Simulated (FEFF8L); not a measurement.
# EXAFS of YCo₂ at the Y K edge

YCo₂ (space group Fd3̄m, No. 227), with a = 7.215 Å. The EXAFS of the Y atoms was computed with FEFF from the structure: scattering paths within 6.2 Å, amplitude factor 1. Left: the oscillations, weighted by k². Right: the size of their Fourier transform over k from 3 to 14.5 1/Å. Ticks at the foot mark the neighbours' distances.

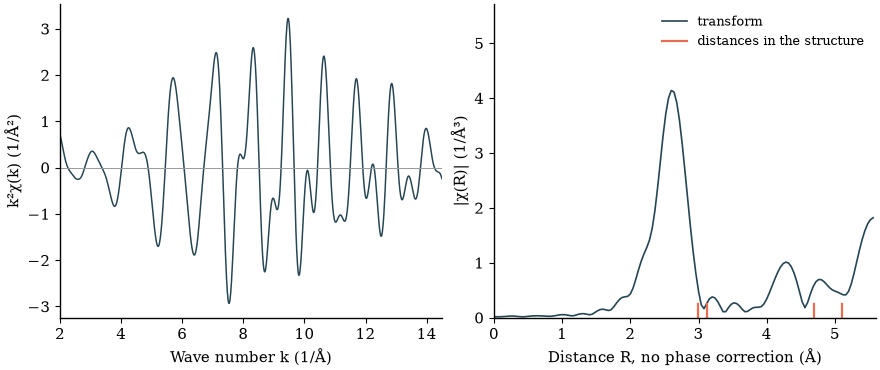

The nearest neighbours are 12 Co at 2.99 Å, four Y at 3.12 Å, 16 Co at 4.69 Å and 12 Y at 5.10 Å. The transform's peaks needn't stand at these distances: no phase correction is made, shells interfere, scattering over several neighbours adds peaks of its own, and a heavy neighbour alone can give two peaks. Thermal motion is put in for 150 K by a Debye model, whose Debye temperature of 290 K is assumed. One Debye temperature serves for all pairs, so stiff bonds are damped too much and soft ones too little.

Run time: 8.7 s on 1 thread of Intel Xeon 6975P-C (Granite Rapids), shared host (FEFF8L, EXAFS paths, YCo2, core hole full).
